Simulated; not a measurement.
# Single-point calculation, with input and output: C$_{2}$H$_{6}$BN

System: C$_{2}$H$_{6}$BN.
Method: RKS SPW92 (LDA)/def2-TZVPP.

The geometry comes from this level: PBE0-D4/def2-TZVP.

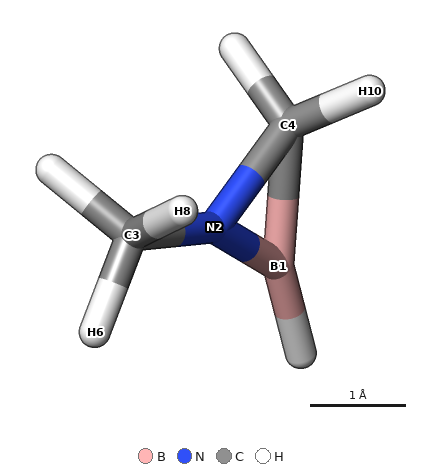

**Figure 1.** The input geometry (stick view, seen at a tilt; atoms are numbered from 1 in the order of the input). Bond lengths as drawn: B–C 1.56 Å, B–H 1.18 Å, B–N 1.34 Å, C–H 1.09 to 1.10 Å and C–N 1.42 to 1.46 Å.

Input
```yaml
crystal:
  periodic: [false, false, false]
  atoms:
    - {symbol: B, position_ang: [-0.331652, -0.795906, -0.680132]}
    - {symbol: N, position_ang: [-0.443058, -0.098355, 0.458419]}
    - {symbol: C, position_ang: [-0.965355, 0.296601, 1.719862]}
    - {symbol: C, position_ang: [0.667189, 0.366804, -0.375525]}
    - {symbol: H, position_ang: [-0.787312, -1.680697, -1.321496]}
    - {symbol: H, position_ang: [-1.820222, -0.330286, 1.980085]}
    - {symbol: H, position_ang: [-1.290319, 1.342186, 1.696303]}
    - {symbol: H, position_ang: [-0.206252, 0.198804, 2.503193]}
    - {symbol: H, position_ang: [0.555042, 1.354686, -0.826598]}
    - {symbol: H, position_ang: [1.672864, 0.176745, 0.004527]}
basis:
  gaussian: {orbitals: def2-TZVPP}
hamiltonian: {xc: lda}
```

Machine: 4 threads of Arm Neoverse V2, 23 GiB of memory available, shared host.

Command:
```bash
dft run in.yaml --threads 4 --pin off --events-out ev --progress --plain --max-ram 9574MiB
```

The program's output
```
Functional definition: SPW92
  name "SPW92"
  cite "Dirac, Proc. Camb. Phil. Soc. 26, 376 (1930) doi:10.1017/S0305004100016108"
  cite "Slater, Phys. Rev. 81, 385 (1951) doi:10.1103/PhysRev.81.385"
  cite "Perdew & Wang, Phys. Rev. B 45, 13244 (1992) doi:10.1103/PhysRevB.45.13244"
  exchange = slater_x
  correlation = pw_c
1038 factors; their error is unknown
mean field evaluation 1: about -4284.4016 eV, gradient 7.8e1 eV
mean field evaluation 2: about -4238.8304 eV, gradient 1.5e2 eV
mean field evaluation 4: about -4298.0352 eV, gradient 1.5e1 eV
mean field evaluation 8: about -4298.4529 eV, gradient 2.1e-1 eV
mean field evaluation 16: about -4298.4317 eV, gradient 3.7e-4 eV
mean field -4298.43166290 eV, -157.9644500300 hartree, gradient 5.7e-5 eV, S^2 0.000000; 0 other end points of the search recorded, 0 dependent functions left out
reference -4298.43170505 eV, -157.9644515791 hartree; 15, 15 occupied and 193, 193 virtual orbitals, 1038 factors
Total energy: -4298.43170505 eV, -157.9644515791 hartree
```

Key numbers

| quantity | value |
| --- | --- |
| outcome | converged |
| total energy | −4298.4317 eV |
| SCF solution under orbital rotations | stable |
| wall time | 0.65 s (CPU time 2.1 s) |
| peak memory | 0.5 GiB |
